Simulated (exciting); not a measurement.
# O K-edge absorption of KSrCO3F, all-electron BSE, part 2 of 2

How far do the exchange and direct terms reshape the O K edge of KSrCO3F?

exciting sodium; X-ray absorption, core-level Bethe-Salpeter equation, exchange and statically screened direct term, Tamm-Dancoff, all-electron LAPW+lo LDA.

So far. Step 6 (Exchange alone): Maxima (height): 1.8 eV (0.50), 6.9 eV (0.45), 8.6 eV (0.49), 12.3 eV (0.96) and 17.4 eV (0.54); 5 lower ones aren't listed. The spectrum differs from the independent-particle run by 4 % r.m.s. Step 7 (Direct term alone): Maxima (height): -2.9 eV (0.96), 1.8 eV (0.87), 3.8 eV (1.00), 7.5 eV (0.61) and 13.8 eV (0.27); 2 lower ones aren't listed. Against the singlet run the r.m.s. difference is 6 %.

## 9. Local-field cutoff

Changed against the first singlet run: cutoff of the kernels (bohr⁻¹) from 3 to 2.

Input file input.xml:

```
<input>
  <title>KSrCO3F</title>
  <structure speciespath="." autormt="false" epslat="1.0e-5">
    <crystal>
      <basevect>9.9395814685 0.0000000000 0.0000000000</basevect>
      <basevect>-4.9697907342 8.6079300546 0.0000000000</basevect>
      <basevect>0.0000000000 0.0000000000 8.8733979892</basevect>
    </crystal>
    <species speciesfile="Sr.xml" rmt="1.795">
      <atom coord="0.6666666667 0.3333333333 0.5000000000"/>
    </species>
    <species speciesfile="K.xml" rmt="1.795">
      <atom coord="0.0000000000 0.0000000000 0.0000000000"/>
    </species>
    <species speciesfile="F.xml" rmt="1.716">
      <atom coord="0.6666666667 0.3333333333 0.0000000000"/>
    </species>
    <species speciesfile="O.xml" rmt="1.183">
      <atom coord="0.1916166666 0.8083833334 0.5000000000"/>
      <atom coord="0.1916166666 0.3832333333 0.5000000000"/>
      <atom coord="0.6167666667 0.8083833334 0.5000000000"/>
    </species>
    <species speciesfile="C.xml" rmt="1.183">
      <atom coord="0.3333333333 0.6666666667 0.5000000000"/>
    </species>
  </structure>
  <groundstate do="skip" xctype="LDA_PW" ngridk="3 3 3" rgkmax="6.5" gmaxvr="15" nempty="8" swidth="0.001" maxscl="100" epsengy="1e-5"/>
  <xs xstype="BSE" ngridk="3 3 3" ngridq="3 3 3" vkloff="0.097 0.273 0.493" rgkmax="6.5" nempty="52" gqmax="2" lmaxapwwf="5" lmaxemat="2" broad="0.01654" tevout="true">
    <energywindow intv="18.093 19.710" points="439"/>
    <screening screentype="full" nempty="80"/>
    <BSE xas="true" xasspecies="4" xasatom="1" xasedge="K" bsetype="singlet" nstlxas="1 48"/>
    <qpointset>
      <qpoint>0 0 0</qpoint>
    </qpointset>
    <plan>
      <doonly task="xsgeneigvec"/>
      <doonly task="screen"/>
      <doonly task="scrcoulint"/>
      <doonly task="exccoulint"/>
    </plan>
  </xs>
</input>
```

Input file input.xml for the last start (plan only):

```
  <plan>
    <doonly task="bse"/>
  </plan>
```

On the command line:

```sh
$ OMP_NUM_THREADS=1 mpirun -n 4 exciting
$ OMP_NUM_THREADS=4 exciting
```

Numbers of over 12 decimals in the logs are rounded to 6 here.

The log of the run:

```text
| EXCITING SODIUM started for task xsgeneigvec ( 301)                          =
One-shot GS runs for BSE calculations
One-shot GS runs for k+qmt/2 grids
Info(xsgeneigvec): Generating eigenvectors for Q-point      1
Info(xsgeneigvec): Generation of eigenvectors finished
| EXCITING SODIUM started for task screen ( 430)                               =
Info(screenlauncher): Calculating screening for unshifted q-grid.
Info(screenlauncher): Number of q points:       8
Info(screenlauncher): lowest (partially)  unoccupied state:     25
[...]
Info(setup_bse_block): Setting up RR part of hamiltonian
Info(setup_bse_block): Singlet spin state
Info(bse): Diagonalizing RR Hamiltonian (TDA)
Info(bse): Invoking Lapack routine ZHEEVR
      2592 eigen solutions found in the interval:
         i1=       1 i2=    2592
Info(bse): Writing excition energies and oscillator strengths to text file.
Info(makespectrum_dist): Making spectrum using formula for coupling with time reversed AR basis.
Info(makespectrum_dist): Using formalism for vanishing momentum transfer.
Info(writederived): Writing quantities derived from the macroscopic dielectric function.
Info(bselauncher): Spectrum finished for iqmt=  1
Info(bselauncher): All done for BSE type singlet
```

It took 13 min on 4 MPI ranks of Intel Xeon 6975P-C (Granite Rapids), shared host.

These settings are cheaper. Against the singlet run the r.m.s. difference is 9 %. The highest maximum lies at 4.1 eV (1.00), against 3.9 eV (1.00). The first bright state moves from -2.84 to -2.76 eV. The kernels miss the short-range part of the Coulomb interaction, its components above their cutoff.

```tsv
E (eV)	first run	this run
-6.0	0.03	0.03
-5.0	0.05	0.05
-4.0	0.14	0.12
-3.0	0.83	0.69
-2.0	0.27	0.28
-1.0	0.21	0.19
0.0	0.37	0.34
1.0	0.56	0.49
2.0	0.82	0.74
3.0	0.67	0.66
4.0	1.00	0.99
5.0	0.59	0.68
6.0	0.38	0.41
7.0	0.46	0.48
8.0	0.54	0.55
9.0	0.32	0.35
10.0	0.21	0.23
11.0	0.20	0.21
12.0	0.20	0.21
13.0	0.20	0.21
14.0	0.27	0.29
15.0	0.25	0.27
16.0	0.23	0.25
17.0	0.17	0.18
18.0	0.22	0.24
19.0	0.15	0.17
20.0	0.14	0.15
21.0	0.10	0.11
```

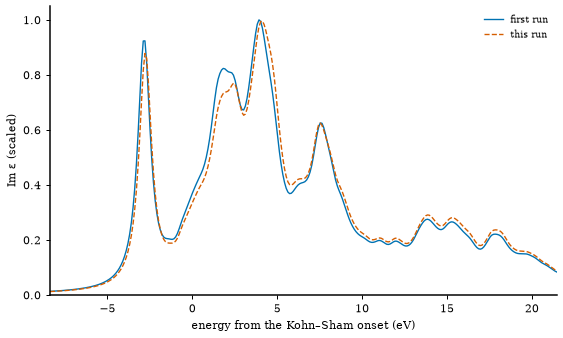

This run beside the first singlet run.

## 10. The levels of theory side by side

```tsv
level	curve passes 0.15 (eV)	highest maximum (eV)	its height
IP	1.0	12.3	0.96
RPA	1.0	12.3	0.96
direct only	-4.0	3.8	1.00
singlet	-3.9	3.9	1.00
```

```tsv
E (eV)	IP	RPA	direct only	singlet
-6.0	0.01	0.01	0.03	0.03
-5.0	0.01	0.01	0.06	0.05
-4.0	0.01	0.01	0.16	0.14
-3.0	0.01	0.01	0.92	0.83
-2.0	0.02	0.02	0.25	0.27
-1.0	0.03	0.03	0.21	0.21
0.0	0.05	0.05	0.38	0.37
1.0	0.17	0.15	0.59	0.56
2.0	0.48	0.47	0.86	0.82
3.0	0.36	0.35	0.70	0.67
4.0	0.39	0.39	0.98	1.00
5.0	0.41	0.40	0.55	0.59
6.0	0.39	0.39	0.37	0.38
7.0	0.46	0.45	0.46	0.46
8.0	0.41	0.39	0.51	0.54
9.0	0.48	0.47	0.30	0.32
10.0	0.40	0.38	0.20	0.21
11.0	0.43	0.41	0.19	0.20
12.0	0.86	0.82	0.19	0.20
13.0	0.66	0.69	0.20	0.20
14.0	0.36	0.37	0.26	0.27
15.0	0.36	0.37	0.25	0.25
16.0	0.40	0.41	0.22	0.23
17.0	0.49	0.49	0.16	0.17
18.0	0.38	0.40	0.21	0.22
19.0	0.32	0.33	0.15	0.15
20.0	0.32	0.33	0.14	0.14
21.0	0.33	0.34	0.10	0.10
```

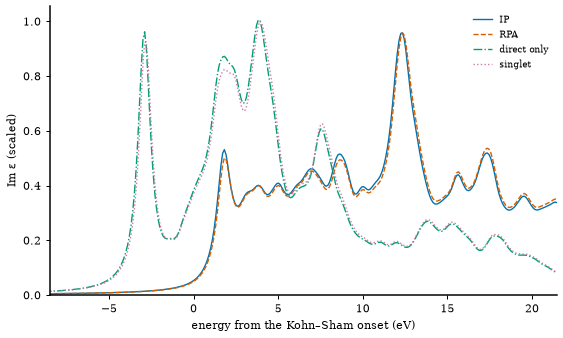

The spectrum at each level.

## 11. Summary of results

```
absorber and edge   : O K, atom 4
surroundings        : 1 C at 1.29 Å (terminal, site symmetry mm2)
first bright state  : -2.84 eV from the Kohn–Sham onset, on this mesh
highest maximum     : 3.9 eV
cost of the BSE run : 19 min on 4 MPI ranks of Intel Xeon 6975P-C (Granite Rapids), shared host; the last task ran on as many threads
```

**Reading.** Is a core exciton bound? Yes on this mesh: the first bright state (over 5 % of the brightest) lies at -2.84 eV from the Kohn–Sham onset and at -3.28 eV from the lowest bare transition of its own mesh; weaker or dark states reach down to -2.91 eV. Changing the half width (eV) from 0.45 to 0.11 alters the spectrum by 53 % r.m.s. Exchange alone changes the independent-particle spectrum by 4 % r.m.s. Leaving exchange out of the full kernel changes the spectrum by 6 % r.m.s. A mesh of 27 points doesn't converge binding energies, and fine structure above the first lines is partly noise of the mesh. Exchange and the short-range direct term aren't converged in the kernel cutoff. The zero comes from the unshifted 3×3×3 ground-state mesh; it is exact only where the band minimum lies on that mesh. The Kohn–Sham onset, 504 eV, is no photon energy: the scale needs a rigid shift. No quasiparticle correction widens the gap or stretches the bands. Vibrations and energy-dependent lifetimes are left out. The structure is a published determination, not relaxed.

[Banner, clock and machine lines of the logs are left out without a mark of their own.]

[Logs are printed without paths, hosts, clocks, repeated set-up lines and the standing remarks that a program may print on its own settings, such as how far it seeks lower states.]

[Hosts, paths, dates, database ids (printed as entryN), source tags and the programs' standing remarks are cut or masked in the printed files.]
